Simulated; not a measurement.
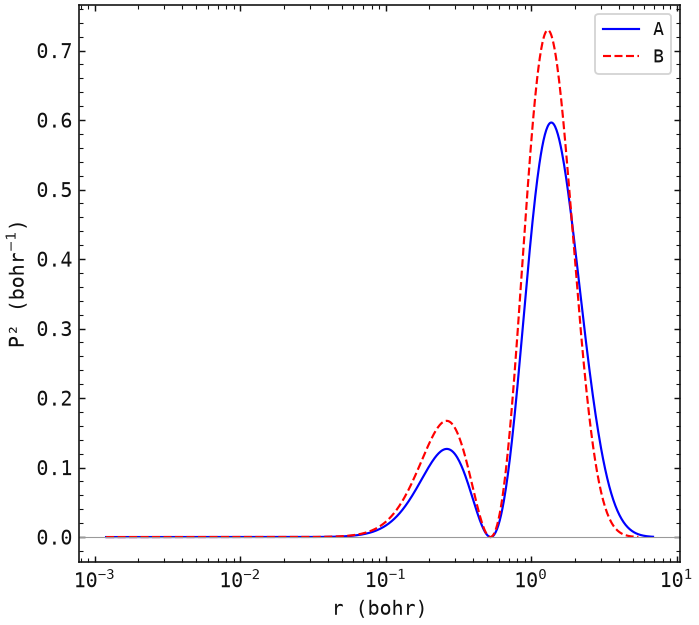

Two charge states of molybdenum were computed: Mo³⁺ in [Kr] 4d3 (high spin); Mo⁺ in [Kr] 4d5 (high spin). Level of theory: non-relativistic Kohn-Sham, PBE, spin-polarised, spherical densities, point nucleus. Computed with the in-house radial solver.

The plot shows P² of the 4d up orbital in both runs.

Which curve belongs to which run?

A is Mo⁺ in [Kr] 4d5 (high spin) (⟨r⟩ = 1.84 bohr, eigenvalue −11.6 eV); B is Mo³⁺ in [Kr] 4d3 (high spin) (⟨r⟩ = 1.59 bohr, eigenvalue −34.4 eV). Fewer electrons screen less, so the orbital shrinks.

Of two timed runs behind this, the shorter took 0.2 s of wall time and the longer 0.28 s, on one thread (processor not recorded).
